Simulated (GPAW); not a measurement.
Two runs for the F K edge of atom 3 in RbCuF3 (Pm-3m). Run A: GPAW, LDA + U (Cu 7 eV), excited-electron core hole (neutral cell), 10-atom cell with 5.8 Å between holes, 5×5×5 k points, dipole transitions, Gaussian full width 0.9 eV up to 4 eV, rising linearly to 3.5 eV at 25 eV. Run B differs in one choice.

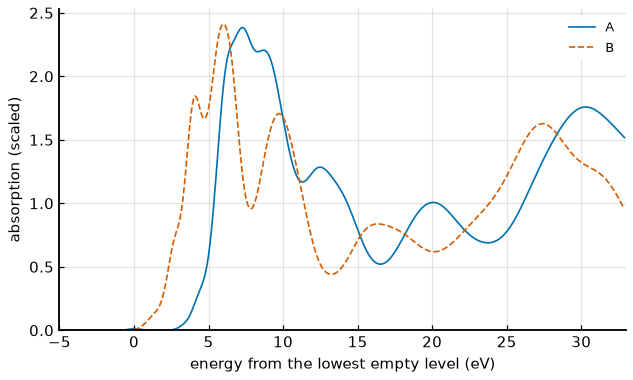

Energy from the lowest empty level; intensity scaled to a mean of 1 over the first 20 eV.

**Question.** What was changed?
a) the size of the supercell
b) the broadening
c) the k mesh of the field
d) the volume of the cell

(a): run B changes the supercell atoms from 10 to 5. The scaled spectrum changes by 53 % r.m.s. A shift of -2.4 eV leaves 22 %. The highest intensity below 16 eV goes from 7.3 eV (2.38) to 6.0 eV (2.41). Other settings could leave a like mark; this is the one that was changed.

Run times and hardware (GPAW, LDA+U, spin-polarised, RbCuF3, cutoff 500 eV), all on 4 MPI ranks of Intel Xeon Platinum 8488C (Sapphire Rapids), shared host:

| run | atoms | k-mesh | spectrum's k-mesh | empty bands | core hole | wall time |
| --- | --- | --- | --- | --- | --- | --- |
| SCF | 5 | 6×6×6 | – | – | – | 26 s |
| core-level spectrum | 10 | 4×4×4 | 5×5×5 | 83 | XCH | 90 s |
| core-level spectrum (altered settings) | 5 | 4×4×4 | 5×5×5 | 43 | XCH | 20 s |

[Hosts, paths, dates, database ids (printed as entryN), source tags and the programs' standing remarks are cut or masked in the printed files.]

[Lists of maxima count a maximum above −3 eV only where it reaches 4 % of the highest in the window and stands out from its surroundings by 2 % of it (1.5 % where it reaches 55 %); shoulders and weaker maxima are passed over, and of the rest the first, up to two pre-edge ones and the few strongest are named.]
